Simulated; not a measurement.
## Single-point calculation of C₄₈H₂O (part 1 of 2)

C₄₈H₂O (slab, 51 atoms in the cell), computed with DFT PBE+D3(BJ), scalar-relativistic, plane waves, PAW, no spin polarisation.

The structure derives from an entry of the Crystallography Open Database. It belongs to a series of runs on one base structure; here: the whole at its places in the relaxed adsorbed structure.

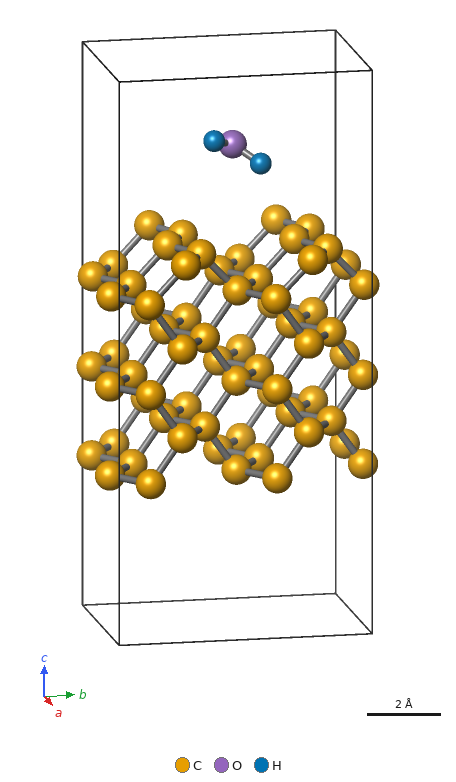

Figure 1. The structure (ball-and-stick view of the cell of the calculation, with the vacuum cut short, seen slightly off an axis). Near neighbours in the crystal (not all of them lie inside the picture): C has 3 C at 1.43 to 1.54 Å; C has 4 C at 1.47 to 1.60 Å; O has 2 H at 0.97 to 0.98 Å; H has 1 O at 0.97 to 0.98 Å.

The input
```yaml
crystal:
  lattice:
    - [5.0301999808, 0.0, 0.0]
    - [0.0, 7.1137770343, 0.0]
    - [0.0, 0.0, 25.083449976]
  atoms:
    - { symbol: C, position: [0.25, 0.5, 0.3189353939] }
    - { symbol: C, position: [0.25, 0.0, 0.3189353939] }
    - { symbol: C, position: [0.75, 0.5, 0.3189353939] }
    - { symbol: C, position: [0.75, 0.0, 0.3189353939] }
    - { symbol: C, position: [0.5, 0.625, 0.3189353939] }
    - { symbol: C, position: [0.5, 0.125, 0.3189353939] }
    - { symbol: C, position: [0.0, 0.625, 0.3189353939] }
    - { symbol: C, position: [0.0, 0.125, 0.3189353939] }
    - { symbol: C, position: [0.5, 0.75, 0.3690700444] }
    - { symbol: C, position: [0.5, 0.25, 0.3690700444] }
    - { symbol: C, position: [0.0, 0.75, 0.3690700444] }
    - { symbol: C, position: [0.0, 0.25, 0.3690700444] }
    - { symbol: C, position: [0.75, 0.875, 0.3690700444] }
    - { symbol: C, position: [0.75, 0.375, 0.3690700444] }
    - { symbol: C, position: [0.25, 0.875, 0.3690700444] }
    - { symbol: C, position: [0.25, 0.375, 0.3690700444] }
    - { symbol: C, position: [0.75, 0.0, 0.4192046948] }
    - { symbol: C, position: [0.75, 0.5, 0.4192046948] }
    - { symbol: C, position: [0.25, 0.0, 0.4192046948] }
    - { symbol: C, position: [0.25, 0.5, 0.4192046948] }
    - { symbol: C, position: [0.0, 0.125, 0.4192046948] }
    - { symbol: C, position: [0.0, 0.625, 0.4192046948] }
    - { symbol: C, position: [0.5, 0.125, 0.4192046948] }
    - { symbol: C, position: [0.5, 0.625, 0.4192046948] }
    - { symbol: C, position: [-1.84343e-05, 0.2506705328, 0.4690412396] }
    - { symbol: C, position: [-7.5415e-06, 0.7504705977, 0.4690670657] }
    - { symbol: C, position: [0.5000502523, 0.250568747, 0.4690709802] }
    - { symbol: C, position: [0.5000246974, 0.7503534275, 0.4691890305] }
    - { symbol: C, position: [0.2500404781, 0.3743345206, 0.4690117101] }
    - { symbol: C, position: [0.2500057682, 0.8743066701, 0.4690232315] }
    - { symbol: C, position: [0.7499737345, 0.3746043202, 0.4691593292] }
    - { symbol: C, position: [0.7500381278, 0.874336247, 0.4691050041] }
    - { symbol: C, position: [0.2501206714, 0.504783898, 0.5209193104] }
    - { symbol: C, position: [0.2499460049, 0.0046593837, 0.5205762789] }
    - { symbol: C, position: [0.7498776911, 0.50456728, 0.5209049895] }
    - { symbol: C, position: [0.7501748258, 0.0048756922, 0.5206920205] }
    - { symbol: C, position: [0.5001011577, 0.6207527634, 0.5208432794] }
    - { symbol: C, position: [0.4998914847, 0.1204915837, 0.5206422672] }
    - { symbol: C, position: [-0.0001178264, 0.6203339589, 0.5209143943] }
    - { symbol: C, position: [0.0002239019, 0.1206874893, 0.5206221427] }
    - { symbol: C, position: [0.4999687379, 0.7645780232, 0.5639615132] }
    - { symbol: C, position: [0.500435205, 0.2637113173, 0.5634810145] }
    - { symbol: C, position: [-9.52998e-05, 0.7652574558, 0.5631760747] }
    - { symbol: C, position: [-0.0002481248, 0.2639896793, 0.563409377] }
    - { symbol: C, position: [0.7500271688, 0.8605453166, 0.563087271] }
    - { symbol: C, position: [0.749920007, 0.3599571591, 0.5635260056] }
    - { symbol: C, position: [0.2500757975, 0.8609267939, 0.5630007357] }
    - { symbol: C, position: [0.250101786, 0.3593898365, 0.5627190843] }
    - { symbol: O, position: [0.2895181418, 0.5512714459, 0.6641813571] }
    - { symbol: H, position: [0.4219103158, 0.4592625975, 0.6748463982] }
    - { symbol: H, position: [0.3932825596, 0.6473359827, 0.6457582577] }
basis:
  ecutwfc: 420
kpoints:
  mp_grid: { grid: [3, 2, 1] }
hamiltonian:
  xc: pbe
  dispersion: d3bj
scf:
  occupations: { method: gaussian, width: 0.05 }
output:
  forces: true
  eigenvalues: true
  write_density: true
  volumetric_format: npy
efield:
  axis: 3
  dipole_correction: true
  ramp_width: 0.04
```

Launched with:
```bash
dft run input.yaml --threads 4 --pin off --max-ram 12288MiB --backend cpu --events-out ev --progress --plain --runs-dir out
```

Log
```
Engine: dft, x86_64-unknown-linux-gnu
Pseudopotentials: kind: paw
Pseudopotential: C, paw, valence charge 4, recommended cutoff 420 eV (normal), C.paw
Pseudopotential: O, paw, valence charge 6, recommended cutoff 420 eV (normal), O.paw
Pseudopotential: H, paw, valence charge 1, recommended cutoff 420 eV (normal), H.paw
Functional definition: PBE
  parameter kappa = 0.804
  parameter beta = 0.06672455060314922
  exchange = pbe_x(kappa = kappa, mu = beta*pi^2/3)
  correlation = pbe_c(beta = beta)
Crystal: 51 atoms, lattice volume = 897.579 Å³
Basis set: ecut = 420 eV, 17597 PW (Γ), exchange–correlation on 72×96×360 points (8 copies of the dense FFT grid, shifted against one another)
Bands: 151, of which v1, the nominal top of the filled ones, is band 100 counted from 1 (99 counted from 0)
Symmetry: 1 space group operations
Space group: P1 (ITA 1), of the structure as read, at distance tolerance 9.6e-5 Å
k-points: 4 of 6 (time reversal used)
Non-local potential: C, projectors of the file, l = 0: 2, l = 1: 2, l = 2: 1
Non-local potential: O, projectors of the file, l = 0: 2, l = 1: 2, l = 2: 1
Non-local potential: H, projectors of the file, l = 0: 2, l = 1: 1
PAW form: soft (Blöchl's): semilocal exchange-correlation on the pseudo side does not see the compensation charge
PAW one-centre angular grid: C, 110 points (default); XC on 64 Gauss nodes
PAW one-centre angular grid: O, 110 points (default); XC on 64 Gauss nodes
PAW one-centre angular grid: H, 110 points (default); XC on 64 Gauss nodes
Initial density: superposition of atomic densities (neutral atoms: chi_scale 0, normalization atom), corrected by the library's trained network
Initial wavefunctions: pseudopotential atomic-orbital guess
Functional: x = pbe(κ = 0.804, μ = 0.2195149727645171), c = pbe(β = 0.06672455060314922)
SCF iter   1: F=—  HF=-12619.339120 eV  |F-HF|=—  |Δ(HF+E_count)|=         —  Δρ=1.13e-2  dr2=5.21e0  ethr=1.77e-3  p=-0.015 e·Å  D=-2.92e-3 V/Å  ΔV_dip=0.07 eV  dr2_dipole=3.87e-1  V_vac-E_F(+/−)=5.29/5.21 eV  ⟨swp⟩=10.5  Hψ=4141  notcnv=0  defer=128
efield: sawtooth ramp at fractional position 0.9769 (placed from the atoms, in the widest stretch of the axis that holds none; the zero of the levels goes with the place), width 0.0400; the density the first Hamiltonian is built on has a dipole p = -0.015 e·Å; the dipole correction subtracts the counter field D = -2.92e-3 V/Å, which shifts the + side's vacuum level by +0.07 eV against the − side's; the planar-averaged density in the ramp window peaks in size at 6.0e-6 e/Å³
preconditioner: auto → LDOS  [insulator: Δε(μ)=0.140 eV  Ē_g=15.389 eV  σ=0.050 eV  W_gap=0.70  n_scr=134 (ndim 8)  ℏωp=17.5 eV  f_vac=0.599  D(μ)=13.64/eV (n_scr^D=72)  ε∞_Penn≈2.3  β→1.0]
SCF iter   2: F=—  HF=-12618.878845 eV  |F-HF|=—  |Δ(HF+E_count)|=   4.60e-1  Δρ=7.37e-3  dr2=1.51e0  ethr=1.77e-3  p=0.030 e·Å  D=5.98e-3 V/Å  ΔV_dip=-0.15 eV  dr2_dipole=4.15e-1  V_vac-E_F(+/−)=5.51/5.66 eV  ⟨swp⟩=2.0  Hψ=870  notcnv=0  defer=172
SCF iter   3: F=—  HF=-12618.772067 eV  |F-HF|=—  |Δ(HF+E_count)|=   1.07e-1  Δρ=4.55e-3  dr2=3.03e-1  ethr=7.55e-4  p=0.063 e·Å  D=1.27e-2 V/Å  ΔV_dip=-0.32 eV  dr2_dipole=5.38e-3  V_vac-E_F(+/−)=5.40/5.72 eV  ⟨swp⟩=2.0  Hψ=740  notcnv=0  defer=173
SCF iter   4: F=—  HF=-12618.749486 eV  |F-HF|=—  |Δ(HF+E_count)|=   2.26e-2  Δρ=3.84e-3  dr2=2.14e-1  ethr=1.51e-4  p=0.080 e·Å  D=1.61e-2 V/Å  ΔV_dip=-0.40 eV  dr2_dipole=8.26e-4  V_vac-E_F(+/−)=5.41/5.81 eV  ⟨swp⟩=2.0  Hψ=1054  notcnv=0  defer=173
SCF iter   5: F=—  HF=-12618.722329 eV  |F-HF|=—  |Δ(HF+E_count)|=   2.72e-2  Δρ=1.53e-3  dr2=5.12e-2  ethr=1.07e-4  p=0.091 e·Å  D=1.83e-2 V/Å  ΔV_dip=-0.46 eV  dr2_dipole=2.63e-3  V_vac-E_F(+/−)=5.41/5.87 eV  ⟨swp⟩=2.0  Hψ=682  notcnv=0  defer=173
SCF iter   6: F=—  HF=-12618.715471 eV  |F-HF|=—  |Δ(HF+E_count)|=   6.86e-3  Δρ=8.42e-4  dr2=1.28e-2  ethr=2.56e-5  p=0.102 e·Å  D=2.06e-2 V/Å  ΔV_dip=-0.52 eV  dr2_dipole=8.37e-4  V_vac-E_F(+/−)=5.42/5.94 eV  ⟨swp⟩=2.0  Hψ=641  notcnv=0  defer=173
SCF iter   7: F=—  HF=-12618.713899 eV  |F-HF|=—  |Δ(HF+E_count)|=   1.57e-3  Δρ=2.56e-4  dr2=6.98e-4  ethr=6.41e-6  p=0.108 e·Å  D=2.18e-2 V/Å  ΔV_dip=-0.55 eV  dr2_dipole=7.95e-7  V_vac-E_F(+/−)=5.42/5.97 eV  ⟨swp⟩=2.0  Hψ=782  notcnv=0  defer=173
SCF iter   8: F=—  HF=-12618.713964 eV  |F-HF|=—  |Δ(HF+E_count)|=   6.51e-5  Δρ=8.58e-5  dr2=7.26e-5  ethr=3.49e-7  p=0.109 e·Å  D=2.20e-2 V/Å  ΔV_dip=-0.55 eV  dr2_dipole=2.81e-6  V_vac-E_F(+/−)=5.42/5.97 eV  ⟨swp⟩=2.0  Hψ=897  notcnv=0  defer=173
SCF iter   9: F=—  HF=-12618.714626 eV  |F-HF|=—  |Δ(HF+E_count)|=   6.62e-4  Δρ=4.03e-5  dr2=1.48e-5  ethr=3.63e-8  p=0.109 e·Å  D=2.20e-2 V/Å  ΔV_dip=-0.55 eV  dr2_dipole=1.66e-10  V_vac-E_F(+/−)=5.42/5.97 eV  ⟨swp⟩=2.5  Hψ=987  notcnv=0  defer=173
SCF iter  10: F=—  HF=-12618.714632 eV  |F-HF|=—  |Δ(HF+E_count)|=   5.78e-6  Δρ=2.16e-5  dr2=4.52e-6  ethr=7.39e-9  p=0.109 e·Å  D=2.20e-2 V/Å  ΔV_dip=-0.55 eV  dr2_dipole=2.19e-8  V_vac-E_F(+/−)=5.42/5.97 eV  ⟨swp⟩=2.5  Hψ=840  notcnv=0  defer=173
SCF iter  11: F=—  HF=-12618.714634 eV  |F-HF|=—  |Δ(HF+E_count)|=   2.59e-6  Δρ=1.00e-5  dr2=1.08e-6  ethr=2.26e-9  p=0.109 e·Å  D=2.20e-2 V/Å  ΔV_dip=-0.55 eV  dr2_dipole=4.54e-9  V_vac-E_F(+/−)=5.42/5.98 eV  ⟨swp⟩=3.0  Hψ=871  notcnv=0  defer=173
SCF iter  12: F=—  HF=-12618.714635 eV  |F-HF|=—  |Δ(HF+E_count)|=   7.55e-7  Δρ=3.38e-6  dr2=1.41e-7  ethr=5.41e-10  p=0.109 e·Å  D=2.20e-2 V/Å  ΔV_dip=-0.55 eV  dr2_dipole=1.35e-8  V_vac-E_F(+/−)=5.42/5.98 eV  ⟨swp⟩=2.2  Hψ=827  notcnv=0  defer=173
SCF iter  13: F=-12618.714635 eV  HF=-12618.714635 eV  |F-HF|=1.24e-7  |Δ(HF+E_count)|=   2.90e-7  Δρ=1.57e-6  dr2=3.91e-8  ethr=5.00e-11  p=0.109 e·Å  D=2.20e-2 V/Å  ΔV_dip=-0.55 eV  dr2_dipole=2.27e-9  V_vac-E_F(+/−)=5.42/5.98 eV  ⟨swp⟩=31.2  Hψ=5794  notcnv=0
SCF 1 converged in 13 iterations: F = -12618.714635 eV  dr2 = 3.91e-8
  greatest PAW one-centre occupation: 0.870 electrons in one spin orbital (limit 2), on the O atom at site 48 (counted from 0), in its partial waves of l = 0
```

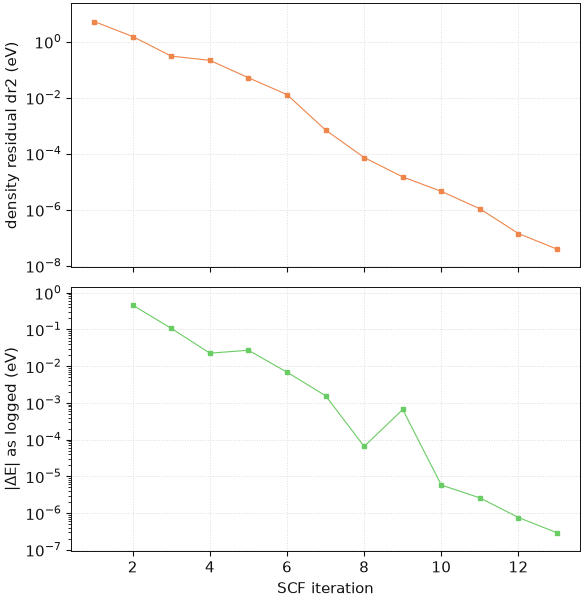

Figure 2. Convergence of the self-consistent field: density residual dr2 and size of the energy change against the SCF iteration. The residual falls at every step.

```
SCF converged after 13 iterations
Free energy (F): -12618.714635 eV
Harris-Foulkes:  -12618.714635 eV  (|F-HF|=1.24e-7)
Internal energy: -12618.698787 eV  (E = F + TS)
E sigma→0 (E₀):  -12618.706711 eV
Entropy (-TS):   -0.015848 eV (-0.311 meV/atom)
Fermi energy:    0.359704 eV
Dipole field:    D = 0.022000 V/Å  (p = 0.109125 e·Å, saw-weighted, corrected)
Work function:   Φ+ = 5.4231 eV   Φ− = 5.9749 eV
Levels:          The Fermi level and band energies are counted from a zero that moves with the ramp; work functions are not
--- Per-component energies (eV) ---
  E_band       = -1737.953182
  E_kinetic    = 4582.111774
  E_local      = -197753.279066  (includes V_loc(G=0)·N_el)
  E_nonlocal   = 1339.532461
  E_hartree    = 96714.625074
  E_xc         = -2406.135506
  E_vxc        = -2987.302213  (∫ρ·V_xc dr)
  E_paw        = -4919.088640  (= ΣΔE_a)
  E_vpaw       = -353.207599  (= ΣTr[D̂ρ^β])
  E_aug_tail   = 0.000348  (compensation charges beyond the density's cutoff)
  E_efield     = 0.001200  (sawtooth field / dipole correction)
  E_vefield    = 4.936379  (∫n·V_field dr)
  E_ewald      = 89831.203090
  E_disp       = -7.669522  (pairwise vdW)
  E_smearing   = -0.015848  (= −TS)
  E_closure    = -0.000000  (closes the sum)
  Σ components = -12618.714635   (vs F -12618.714635, Δ=0.00e0)
--- Forces (eV/Å), atoms counted from 1 ---
  atom   1  C     -0.00779338     4.57823967     1.01029110
  atom   2  C      0.00965268     4.57997500     1.06425639
  atom   3  C     -0.01368778     4.58684315     1.03289163
  atom   4  C      0.00628259     4.56870990     1.00034181
  atom   5  C      0.01550095    -4.58927017     1.01615445
  atom   6  C     -0.00510164    -4.56443845     1.00263306
  atom   7  C      0.01039548    -4.58950853     1.01386888
  atom   8  C     -0.01512731    -4.57375764     1.02888110
  atom   9  C      0.02345983     1.01517160    -1.11269588
  atom  10  C     -0.02235594     1.02318181    -1.11927337
  atom  11  C     -0.01717189     1.02218175    -1.12484729
  atom  12  C      0.01904502     1.01256413    -1.15736633
  atom  13  C      0.00816207    -1.03727735    -1.08057354
  atom  14  C     -0.00847829    -1.00251367    -1.11315517
  atom  15  C     -0.00849440    -1.00482987    -1.16238293
  atom  16  C      0.00631986    -1.01573208    -1.10742842
  atom  17  C     -0.00162641     0.45953931     0.07526400
  atom  18  C     -0.00768020     0.47726046     0.10589358
  atom  19  C      0.00533084     0.46877674     0.10510653
  atom  20  C      0.00679479     0.49553109     0.12427510
  atom  21  C     -0.01047096    -0.47231468     0.10398010
  atom  22  C     -0.00753065    -0.49312698     0.11194417
  atom  23  C      0.00961206    -0.46612261     0.08125221
  atom  24  C      0.00976572    -0.47820930     0.10103876
  atom  25  C      0.00011854     0.00147433    -0.00208010
  atom  26  C      0.00023293     0.00079093     0.00069026
  atom  27  C      0.00026705     0.00170241    -0.00111693
  atom  28  C     -0.00024134     0.00090565    -0.00011952
  atom  29  C      0.00051870    -0.00007073    -0.00034863
  atom  30  C      0.00037668     0.00035399     0.00187133
  atom  31  C     -0.00014426     0.00014309     0.00130458
  atom  32  C     -0.00034607     0.00127870     0.00105545
  atom  33  C     -0.00061984     0.00041268    -0.00410807
  atom  34  C     -0.00308669    -0.00216654     0.00016466
  atom  35  C      0.00152910     0.00019969    -0.00463578
  atom  36  C      0.00148651    -0.00487424    -0.00149126
  atom  37  C     -0.00031584     0.00006292    -0.00175190
  atom  38  C     -0.00062700    -0.00456156     0.00286010
  atom  39  C     -0.00271501    -0.00165486    -0.00057918
  atom  40  C      0.00168686    -0.00327575     0.00293867
  atom  41  C     -0.00046326    -0.00084990     0.00513477
  atom  42  C     -0.00103954     0.00277180    -0.00200174
  atom  43  C     -0.00077216     0.00149540    -0.00597297
  atom  44  C     -0.00300604    -0.00009337    -0.00519767
  atom  45  C     -0.00320050     0.00383966     0.00145500
  atom  46  C      0.00149068    -0.00075173     0.00411975
  atom  47  C      0.00623681     0.00249364     0.00071004
  atom  48  C      0.00052266    -0.00074030     0.00581402
  atom  49  O     -0.00298698    -0.00570665     0.00462976
  atom  50  H     -0.00397096     0.00596073    -0.00293399
```

The PBE+D3(BJ) single point behind this (51 atoms in its input) needed 19 s of wall time on 4 threads of Intel Xeon 6975P-C (Granite Rapids), with a peak memory of 2.2 GiB. The host was shared with other jobs. The program was a development build.
